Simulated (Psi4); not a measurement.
# C3H4 (cyclopropene), step by step

Aim: a geometry optimisation (BLYP/6-31G), then the harmonic vibrations of C3H4 (cyclopropene). Input form: an ASE script.

The results are computed with Psi4 1.11.

**Measured values to compare with.**

NIST CCCBDB quotes, for the gas: dipole moment 0.45 D.

The results are compared with them further down.

**1. The structure to begin with**

C3H4: 7 atoms, total charge 0, spin state singlet. As SMILES, `C1=CC1`. All atoms were displaced at random from a relaxed shape. The run starts from this shape.

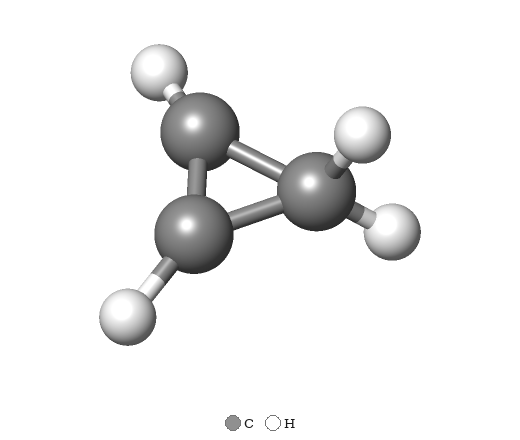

The structure, seen from a chosen angle (carbon grey, hydrogen white).

**2. A structure relaxation at BLYP/6-31G (density fitting) (run 1)**

File c3h4.xyz:

```xyz
7
C3H4
C     -0.723554    -0.234804    -0.334248
C      0.255934     0.589286    -0.635031
C      0.333831    -0.285676     0.555003
H     -1.720224    -0.737121    -0.722586
H      0.662309     1.194500    -1.250813
H      0.224240     0.265561     1.522766
H      0.958154    -1.026404     0.816872
```

File run_ase.py:

```python
import numpy as np
from ase.calculators.psi4 import Psi4
from ase.io import read
from ase.optimize import LBFGS

atoms = read('c3h4.xyz')
calc = Psi4(atoms=atoms, method='blyp', basis='6-31G', memory='1600MB', num_threads=1, charge=0, multiplicity=1, label='calc')
atoms.calc = calc

opt = LBFGS(atoms)
done = opt.run(fmax=0.02, steps=60)
print('converged:', done)
for s, p in zip(atoms.symbols, atoms.positions):
    print(f'{s:2s} {p[0]:12.6f} {p[1]:12.6f} {p[2]:12.6f}')
```

Run with:

```
$ python run_ase.py
```

calc.dat:

```text
[...]
  Running in c1 symmetry.
[...]
  Nuclear repulsion =   62.813006100165829
[...]
  Multiplicity = 1
[...]
  Nalpha       = 11
  Nbeta        = 11
[...]
    Number of basis functions: 35
[...]
   @DF-RKS iter   1:  -116.26444729314747   -8.37983e-02   1.85968e-02 DIIS/ADIIS
[...]
   @DF-RKS iter  10:  -116.52590597154511   -2.92744e-12   8.86339e-09 DIIS
[...]
    Orbital Energies [Eh]
    ---------------------
    Doubly Occupied:
       1A     -9.934772     2A     -9.934061     3A     -9.929401
       4A     -0.777707     5A     -0.527434     6A     -0.494849
       7A     -0.442689     8A     -0.374658     9A     -0.295418
      10A     -0.244791    11A     -0.209097
[...]
  @DF-RKS Final Energy:  -116.52590597154511
   => Energetics <=
    Nuclear Repulsion Energy =             62.8130061001658291
    One-Electron Energy =                -279.6604288694340426
    Two-Electron Energy =                 117.9523386789345665
    DFT Exchange-Correlation Energy =     -17.6308218812114745
    Empirical Dispersion Energy =           0.0000000000000000
    VV10 Nonlocal Energy =                  0.0000000000000000
    Total Energy =                       -116.5259059715451144
[...]
 Multipole Moments:
 ------------------------------------------------------------------------------------
     Multipole            Electronic (a.u.)      Nuclear  (a.u.)        Total (a.u.)
 ------------------------------------------------------------------------------------
 L = 1.  Multiply by 2.5417464519 to convert [e a0] to [Debye]
 Dipole X            :         -0.4652395            0.3820758           -0.0831637
 Dipole Y            :          0.2860832           -0.2369228            0.0491604
 Dipole Z            :         -0.9188376            0.7537048           -0.1651329
 Magnitude           :                                                    0.1913160
[...]
  -Total Gradient:
     Atom            X                  Y                   Z
    ------   -----------------  -----------------  -----------------
       1       -0.000137668980     0.000048320108    -0.000313296315
       2        0.000041224639     0.000096660281     0.000115843141
       3        0.000050156250     0.000066623854     0.000039545663
       4        0.000035514667    -0.000058898074     0.000098886826
       5       -0.000017480667    -0.000068176378    -0.000064118004
       6        0.000021542540    -0.000031928160     0.000102338316
       7        0.000003291223    -0.000050566055     0.000014376243
[...]
```

On the terminal:

```text
Step     Time          Energy          fmax
LBFGS:    0 hh:mm:ss    -3169.512258        7.328332
LBFGS:    1 hh:mm:ss    -3170.547054        3.703658
LBFGS:    2 hh:mm:ss    -3170.730664        1.810217
LBFGS:    3 hh:mm:ss    -3170.775797        2.114001
LBFGS:    4 hh:mm:ss    -3170.808179        0.427387
LBFGS:    5 hh:mm:ss    -3170.816711        0.316164
LBFGS:    6 hh:mm:ss    -3170.824025        0.348490
LBFGS:    7 hh:mm:ss    -3170.827487        0.189585
LBFGS:    8 hh:mm:ss    -3170.828921        0.087920
LBFGS:    9 hh:mm:ss    -3170.829516        0.078816
LBFGS:   10 hh:mm:ss    -3170.829993        0.089421
LBFGS:   11 hh:mm:ss    -3170.830582        0.121368
LBFGS:   12 hh:mm:ss    -3170.831114        0.094854
LBFGS:   13 hh:mm:ss    -3170.831358        0.040251
LBFGS:   14 hh:mm:ss    -3170.831409        0.017772
converged: True
C     -0.770732    -0.273319    -0.404455
C      0.234871     0.532914    -0.663483
C      0.337668    -0.239745     0.664273
H     -1.723098    -0.702940    -0.690315
H      0.712032     1.249289    -1.321204
H      0.163745     0.282790     1.615426
H      1.036264    -1.083699     0.751880
```

It took 63 s on 1 thread of Intel Xeon Platinum 8259CL at 2.50GHz (Skylake/Cascade Lake), shared host; peak memory 0.62 GiB.

Steps, from the record of the run:

```
step  energy from the first frame kept (eV)  largest force (eV/Å)
   0                                 0.0000                7.3283
   1                                -1.0348                3.7037
   2                                -1.2184                1.8102
   3                                -1.2635                2.1140
   4                                -1.2959                0.4274
   5                                -1.3045                0.3162
   6                                -1.3118                0.3485
   7                                -1.3152                0.1896
   8                                -1.3167                0.0879
   9                                -1.3173                0.0788
  10                                -1.3177                0.0894
  11                                -1.3183                0.1214
  12                                -1.3189                0.0949
  13                                -1.3191                0.0403
  14                                -1.3192                0.0178
```

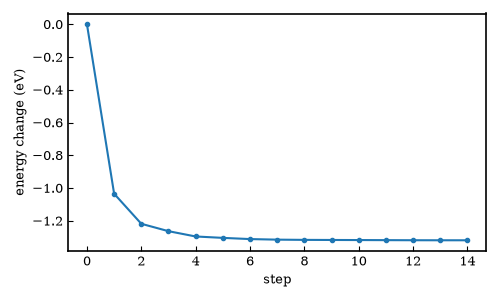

Energy along the run.

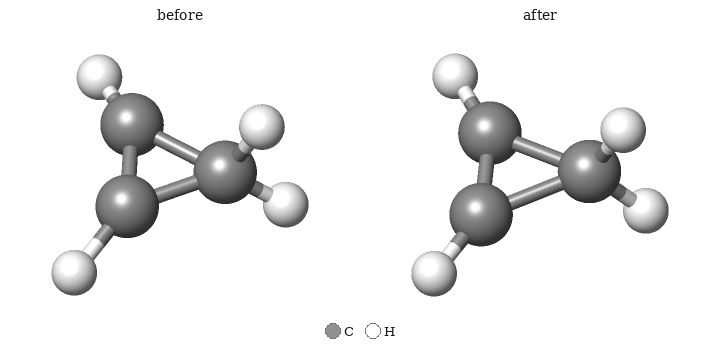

Before and after, at one scale.

After the run. Bond lengths: C1–C2 1.315 Å, C1–C3 1.540 Å, C2–C3 1.540 Å, C1–H4 1.083 Å, C2–H5 1.083 Å, C3–H6 1.099 Å, C3–H7 1.099 Å. Some angles: C1–C2–C3 64.7°, C2–C1–C3 64.7°, C1–C3–C2 50.5°, C1–C2–H5 149.6°, C3–C2–H5 145.7°, C2–C1–H4 149.7°, C3–C1–H4 145.5°, C1–C3–H6 119.8°, C1–C3–H7 119.7°, C2–C3–H6 119.8°.

**3. The harmonic vibrations at BLYP/6-31G (density fitting) (run 2)**

File c3h4.xyz:

```xyz
7
C3H4
C     -0.753049    -0.259875    -0.407373
C      0.252554     0.546358    -0.666401
C      0.355351    -0.226301     0.661355
H     -1.705415    -0.689496    -0.693232
H      0.729715     1.262734    -1.324122
H      0.181428     0.296235     1.612509
H      1.053947    -1.070255     0.748962
```

File c3h4_ase.py:

```python
import numpy as np
from ase.calculators.psi4 import Psi4
from ase.io import read
from ase.vibrations import Vibrations

atoms = read('c3h4.xyz')
calc = Psi4(atoms=atoms, method='blyp', basis='6-31G', memory='1600MB', num_threads=1, charge=0, multiplicity=1, label='psi4-calc', reference='rks')
atoms.calc = calc

vib = Vibrations(atoms, delta=0.01)
vib.run()
vib.summary()
```

Run with:

```
$ python c3h4_ase.py
```

psi4-calc.dat:

```text
[...]
  Running in c1 symmetry.
[...]
  Nuclear repulsion =   62.804156473723864
[...]
  Multiplicity = 1
[...]
  Nalpha       = 11
  Nbeta        = 11
[...]
    Number of basis functions: 35
[...]
   @DF-RKS iter   1:  -116.26449714016596   -8.42079e-02   1.85949e-02 DIIS/ADIIS
[...]
   @DF-RKS iter  10:  -116.52589479523664   -2.97007e-12   8.87347e-09 DIIS
[...]
    Orbital Energies [Eh]
    ---------------------
    Doubly Occupied:
       1A     -9.934945     2A     -9.934231     3A     -9.929472
       4A     -0.777713     5A     -0.527580     6A     -0.494945
       7A     -0.442941     8A     -0.373940     9A     -0.295792
      10A     -0.244817    11A     -0.209094
[...]
  @DF-RKS Final Energy:  -116.52589479523664
   => Energetics <=
    Nuclear Repulsion Energy =             62.8041564737238645
    One-Electron Energy =                -279.6418101759576302
    Two-Electron Energy =                 117.9421535847828864
    DFT Exchange-Correlation Energy =     -17.6303946777857732
    Empirical Dispersion Energy =           0.0000000000000000
    VV10 Nonlocal Energy =                  0.0000000000000000
    Total Energy =                       -116.5258947952366384
[...]
 Multipole Moments:
 ------------------------------------------------------------------------------------
     Multipole            Electronic (a.u.)      Nuclear  (a.u.)        Total (a.u.)
 ------------------------------------------------------------------------------------
 L = 1.  Multiply by 2.5417464519 to convert [e a0] to [Debye]
 Dipole X            :         -0.4663403            0.3820764           -0.0842640
 Dipole Y            :          0.2863671           -0.2369215            0.0494456
 Dipole Z            :         -0.9279860            0.7621364           -0.1658497
 Magnitude           :                                                    0.1924874
[...]
  -Total Gradient:
     Atom            X                  Y                   Z
    ------   -----------------  -----------------  -----------------
       1       -0.000275943081     0.000321218069    -0.000473069998
       2       -0.000329369788     0.000351012369     0.000000886673
       3       -0.000048149461     0.000126904156    -0.000897031013
       4        0.000043129069    -0.000076178453     0.000109235005
       5       -0.000018494907    -0.000060284531    -0.000050166346
       6        0.000333993339    -0.000407151537     0.000153858755
       7        0.000291259295    -0.000253502398     0.001149035652
[...]
```

The script printed:

```text
---------------------
  #    meV     cm^-1
---------------------
  0    2.0i     16.4i
  1    0.1i      1.1i
  2    0.1i      0.6i
  3    0.0i      0.1i
  4    1.0       8.1
  5    1.3      10.7
  6   73.3     591.3
  7   89.7     723.8
  8  102.9     830.2
  9  112.6     908.4
 10  123.4     994.9
 11  126.8    1022.9
 12  132.8    1071.2
 13  136.0    1097.2
 14  138.2    1114.4
 15  188.6    1521.1
 16  207.3    1671.6
 17  371.5    2996.4
 18  379.8    3063.0
 19  397.6    3206.8
 20  403.7    3255.8
---------------------
Zero-point energy: 1.493 eV
```

Run time: 2.5 min. Hardware: 1 thread of Intel Xeon Platinum 8259CL at 2.50GHz (Skylake/Cascade Lake), shared host; peak memory 1.2 GiB.

**4. Results**

```
                                  quantity          value
run 1, BLYP/6-31G: total energy at the end  -116.52591 Eh
          run 1, BLYP/6-31G: dipole moment         0.49 D
            run 1, BLYP/6-31G: HOMO energy       -5.69 eV
            run 1, BLYP/6-31G: LUMO energy       -0.40 eV
          run 1, BLYP/6-31G: HOMO–LUMO gap        5.29 eV
```

**Reading.** The optimisation (run 1, BLYP/6-31G) took 14 steps and changed the energy by -1.319 eV. The measured dipole moment is 0.45 D (NIST CCCBDB); the computed value is 0.04 D (8 %) too high.
